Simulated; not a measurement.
# BF2H2OP: one molecule under many settings, part 2 of 2

Gaussian basis; the settings change from run to run. The steps go on from the part before.

## 7. BHLYP/cc-pVTZ

This run has unrestricted orbitals, density fitting with def2-universal-jkfit.

Contents of in.yaml:

```yaml
crystal:
  periodic: [false, false, false]
  atoms:
    - {symbol: F, position_ang: [1.079635, -1.681351, -0.017411]}
    - {symbol: B, position_ang: [0.106616, -1.109098, 0.676669]}
    - {symbol: F, position_ang: [-0.301094, -1.701836, 1.780770]}
    - {symbol: O, position_ang: [-0.460543, 0.050351, 0.299412]}
    - {symbol: P, position_ang: [-0.189552, 0.840628, -1.148272]}
    - {symbol: H, position_ang: [-1.098781, 1.899205, -0.886726]}
    - {symbol: H, position_ang: [0.925120, 1.634003, -0.750041]}
basis:
  gaussian: {orbitals: cc-pVTZ, fitting: {mean_field: def2-universal-jkfit}}
magnetization: {spin_polarized: true, initial_magnetization: 0}
hamiltonian: {xc: {name: BHLYP}}
output: {forces: true}
```

The run is started by

```sh
> dft run in.yaml --threads 2 --pin off --events-out ev --progress --plain --max-ram 4352MiB
```

Output, shortened:

```text
Functional definition: BHLYP
  name "BHLYP"
  cite "Becke, J. Chem. Phys. 98, 1372 (1993) doi:10.1063/1.464304"
  cite "Becke, Phys. Rev. A 38, 3098 (1988) doi:10.1103/PhysRevA.38.3098"
  cite "Lee, Yang & Parr, Phys. Rev. B 37, 785 (1988) doi:10.1103/PhysRevB.37.785"
[...]
470 factors; integrals over basis functions are off by at most 1.2e0 eV
[...]
mean field -17483.51099489 eV, -642.5071783128 hartree, gradient 1.7e-5 eV, S^2 0.000000; 0 other end points of the search recorded, 0 dependent functions left out
[...]
reference -17483.51115859 eV, -642.5071843286 hartree; 24, 24 occupied and 158, 158 virtual orbitals, 470 factors
Total energy: -17483.51115859 eV, -642.5071843286 hartree
Atom 0 at     1.079635    -1.681351    -0.017411 Å, force    -0.390623     0.220017     0.283052 eV/Å
Atom 1 at     0.106616    -1.109098     0.676669 Å, force    -0.077726     0.026607     0.098575 eV/Å
Atom 2 at    -0.301094    -1.701836     1.780770 Å, force     0.198021     0.189453    -0.440512 eV/Å
Atom 3 at    -0.460543     0.050351     0.299412 Å, force     0.317608    -0.452566    -0.031953 eV/Å
Atom 4 at    -0.189552     0.840628    -1.148272 Å, force    -0.013828     0.379130     0.263136 eV/Å
Atom 5 at    -1.098781     1.899205    -0.886726 Å, force     0.117775    -0.198881    -0.085292 eV/Å
Atom 6 at     0.925120     1.634003    -0.750041 Å, force    -0.151226    -0.163760    -0.087006 eV/Å
Dipole moment:     0.000526     0.357061    -0.196466 e Å
```

Run time: 3.9 s. Hardware: 2 threads of Arm Neoverse V2, shared host.

Largest force 0.554 eV/Å, dipole 1.96 D, ⟨S²⟩ 0.000.

## 8. CAM-B3LYP/def2-TZVP

Set apart from the defaults: coordinates scaled by 1.25, D3(BJ) with three-body dispersion.

Contents of in.yaml:

```yaml
crystal:
  periodic: [false, false, false]
  atoms:
    - {symbol: F, position_ang: [1.349544, -2.101689, -0.021764]}
    - {symbol: B, position_ang: [0.133270, -1.386373, 0.845836]}
    - {symbol: F, position_ang: [-0.376368, -2.127295, 2.225962]}
    - {symbol: O, position_ang: [-0.575679, 0.062939, 0.374265]}
    - {symbol: P, position_ang: [-0.236941, 1.050785, -1.435340]}
    - {symbol: H, position_ang: [-1.373477, 2.374006, -1.108408]}
    - {symbol: H, position_ang: [1.156400, 2.042504, -0.937551]}
basis:
  gaussian: {orbitals: def2-TZVP}
hamiltonian: {xc: {name: CAM-B3LYP}, dispersion: d3bjatm}
output: {forces: true}
```

Same command.

Output, shortened:

```text
Functional definition: CAM-B3LYP
  name "CAM-B3LYP"
  cite "Yanai, Tew & Handy, Chem. Phys. Lett. 393, 51 (2004) doi:10.1016/j.cplett.2004.06.011"
  cite "Iikura, Tsuneda, Yanai & Hirao, J. Chem. Phys. 115, 3540 (2001) doi:10.1063/1.1383587"
  cite "Becke, Phys. Rev. A 38, 3098 (1988) doi:10.1103/PhysRevA.38.3098"
  cite "Lee, Yang & Parr, Phys. Rev. B 37, 785 (1988) doi:10.1103/PhysRevB.37.785"
  cite "Vosko, Wilk & Nusair, Can. J. Phys. 58, 1200 (1980) doi:10.1139/p80-159"
[...]
  # Exact exchange under (alpha + beta erf(omega r))/r, Becke's under what is left of 1/r.
[...]
1002 factors; their error is unknown
229 factors; integrals over basis functions are off by at most 2.3e-5 eV
[...]
mean field -17477.40733843 eV, -642.2828730752 hartree, gradient 1.4e-5 eV, S^2 0.000000; 0 other end points of the search recorded, 0 dependent functions left out
[...]
reference -17477.40747105 eV, -642.2828779488 hartree; 24, 24 occupied and 149, 149 virtual orbitals, 1002 factors
Total energy: -17477.49160281 eV, -642.2859697340 hartree
Atom 0 at     1.349544    -2.101689    -0.021764 Å, force    -4.865122     2.770377     3.546006 eV/Å
Atom 1 at     0.133270    -1.386373     0.845836 Å, force    -0.206906     0.704947    -0.362179 eV/Å
Atom 2 at    -0.376368    -2.127295     2.225962 Å, force     2.192882     3.064498    -5.806621 eV/Å
Atom 3 at    -0.575679     0.062939     0.374265 Å, force     3.154332    -4.182167    -0.477066 eV/Å
Atom 4 at    -0.236941     1.050785    -1.435340 Å, force     0.248628     2.219732     4.268555 eV/Å
Atom 5 at    -1.373477     2.374006    -1.108408 Å, force     2.237678    -2.652675    -0.359782 eV/Å
Atom 6 at     1.156400     2.042504    -0.937551 Å, force    -2.761492    -1.924712    -0.808913 eV/Å
Dipole moment:    -0.036972     0.670034    -0.619490 e Å
```

Wall time 3.3 s (2 threads of Arm Neoverse V2, shared host).

Largest force 6.922 eV/Å, dipole 4.39 D.

## 9. rPW86-PBE/def2-TZVP

Options: atoms shaken by 0.03 Å, finite nuclei, D3(BJ) dispersion.

Contents of in.yaml:

```yaml
crystal:
  periodic: [false, false, false]
  atoms:
    - {symbol: F, position_ang: [1.099044, -1.723776, -0.008051]}
    - {symbol: B, position_ang: [0.036101, -1.084291, 0.696794]}
    - {symbol: F, position_ang: [-0.340380, -1.713554, 1.811903]}
    - {symbol: O, position_ang: [-0.439164, 0.076719, 0.284791]}
    - {symbol: P, position_ang: [-0.208342, 0.886292, -1.200715]}
    - {symbol: H, position_ang: [-1.090745, 1.851177, -0.896283]}
    - {symbol: H, position_ang: [0.901669, 1.678704, -0.735845]}
basis:
  gaussian: {orbitals: def2-TZVP, nuclear_model: gaussian}
hamiltonian: {xc: {name: rPW86-PBE}, dispersion: d3bj}
output: {forces: true}
```

Launched as before.

Output, shortened:

```text
Functional definition: rPW86-PBE
  name "rPW86-PBE"
  cite "Murray, Lee & Langreth, J. Chem. Theory Comput. 5, 2754 (2009) doi:10.1021/ct900365q"
  cite "Perdew, Burke & Ernzerhof, Phys. Rev. Lett. 77, 3865 (1996) doi:10.1103/PhysRevLett.77.3865"
  parent pbe
[...]
990 factors; their error is unknown
[...]
mean field -17509.58130758 eV, -643.4652446329 hartree, gradient 2.1e-5 eV, S^2 0.000000; 0 other end points of the search recorded, 0 dependent functions left out
[...]
reference -17509.58141420 eV, -643.4652485513 hartree; 24, 24 occupied and 149, 149 virtual orbitals, 990 factors
Total energy: -17509.69708707 eV, -643.4694994510 hartree
Atom 0 at     1.099044    -1.723776    -0.008051 Å, force    -1.558715     0.881437     0.871942 eV/Å
Atom 1 at     0.036101    -1.084291     0.696794 Å, force     2.503472    -1.925257    -0.752529 eV/Å
Atom 2 at    -0.340380    -1.713554     1.811903 Å, force    -0.264588     0.249179    -0.073597 eV/Å
Atom 3 at    -0.439164     0.076719     0.284791 Å, force    -0.862429     0.664878    -0.000343 eV/Å
Atom 4 at    -0.208342     0.886292    -1.200715 Å, force     1.638641    -1.418618    -0.221535 eV/Å
Atom 5 at    -1.090745     1.851177    -0.896283 Å, force    -1.355514     1.546273     0.405388 eV/Å
Atom 6 at     0.901669     1.678704    -0.735845 Å, force    -0.100867     0.002108    -0.229327 eV/Å
Dipole moment:    -0.127945     0.480557    -0.218549 e Å
```

Wall time 4.6 s (2 threads of Arm Neoverse V2, shared host).

Largest force 3.247 eV/Å, dipole 2.61 D.

## 10. SPW92/aug-cc-pVDZ

Set apart from the defaults: the search for lower states set to light.

Contents of in.yaml:

```yaml
crystal:
  periodic: [false, false, false]
  atoms:
    - {symbol: F, position_ang: [1.079635, -1.681351, -0.017411]}
    - {symbol: B, position_ang: [0.106616, -1.109098, 0.676669]}
    - {symbol: F, position_ang: [-0.301094, -1.701836, 1.780770]}
    - {symbol: O, position_ang: [-0.460543, 0.050351, 0.299412]}
    - {symbol: P, position_ang: [-0.189552, 0.840628, -1.148272]}
    - {symbol: H, position_ang: [-1.098781, 1.899205, -0.886726]}
    - {symbol: H, position_ang: [0.925120, 1.634003, -0.750041]}
basis:
  gaussian: {orbitals: aug-cc-pVDZ}
hamiltonian: {xc: {name: SPW92}}
scf: {lower_state_search: light}
```

Same command.

Output:

```text
Functional definition: SPW92
  name "SPW92"
  cite "Dirac, Proc. Camb. Phil. Soc. 26, 376 (1930) doi:10.1017/S0305004100016108"
  cite "Slater, Phys. Rev. 81, 385 (1951) doi:10.1103/PhysRev.81.385"
  cite "Perdew & Wang, Phys. Rev. B 45, 13244 (1992) doi:10.1103/PhysRevB.45.13244"
  exchange = slater_x
  correlation = pw_c
1182 factors; their error is unknown
mean field evaluation 1: about -17385.7999 eV, gradient 6.3e1 eV
mean field evaluation 2: about -17356.6876 eV, gradient 1.4e2 eV
mean field evaluation 4: about -17392.3082 eV, gradient 1.1e1 eV
mean field evaluation 8: about -17392.4728 eV, gradient 1.8e-1 eV
mean field evaluation 16: about -17392.4410 eV, gradient 1.0e-4 eV
mean field -17392.44100662 eV, -639.1604179735 hartree, gradient 2.6e-5 eV, S^2 0.000000; 0 other end points of the search recorded, 0 dependent functions left out
reference -17392.44107423 eV, -639.1604204579 hartree; 24, 24 occupied and 113, 113 virtual orbitals, 1182 factors
Total energy: -17392.44107423 eV, -639.1604204579 hartree
```

Wall time 1.1 s (2 threads of Arm Neoverse V2, shared host).

## 11. All runs side by side

```tsv
level	charge	multiplicity	geometry	functions	energy (eV)	time
RPBE/def2-mTZVPP	1	2	shaken	128	-17474.338	11 s
wB97X/6-31G	0	3	relaxed	53	-17471.206	6.5 s
PBE-QIDH/def2-TZVPP	1	2	relaxed	194	-17461.494	25 s
revPBE/def2-TZVPD	0	3	shaken	218	-17477.743	13 s
B97/def2-TZVPP	0	1	relaxed, point charge	194	-17483.228	32 s
BHLYP/cc-pVTZ	0	1	relaxed	182	-17483.511	3.9 s
CAM-B3LYP/def2-TZVP	0	1	scaled	173	-17477.492	3.3 s
rPW86-PBE/def2-TZVP	0	1	shaken	173	-17509.697	4.6 s
SPW92/aug-cc-pVDZ	0	1	relaxed	137	-17392.441	1.1 s
```

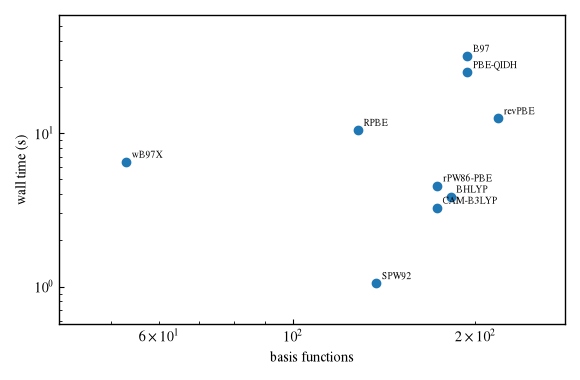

Wall time against the number of basis functions (shared host).

## 12. Outcome

The summary covers parts 1 to 2.

| quantity | value |
| --- | --- |
| runs | 9 |
| quickest | SPW92/aug-cc-pVDZ, 1.1 s |
| slowest | B97/def2-TZVPP, 32 s |
| spread of total energies, same state and geometry | 91.1 eV |

In words: B97/def2-TZVPP took 30 times as long as SPW92/aug-cc-pVDZ. The jobs differ in tasks and options as well as level. Total energies at one charge and spin differ by 91 eV between levels, so only differences within one level mean anything. At the PBE0-D4/def2-TZVP geometry and in the same state, runs without warnings or point charges leave forces up to 0.55 eV/Å (BHLYP/cc-pVTZ), against 6.9 eV/Å where the atoms were moved.
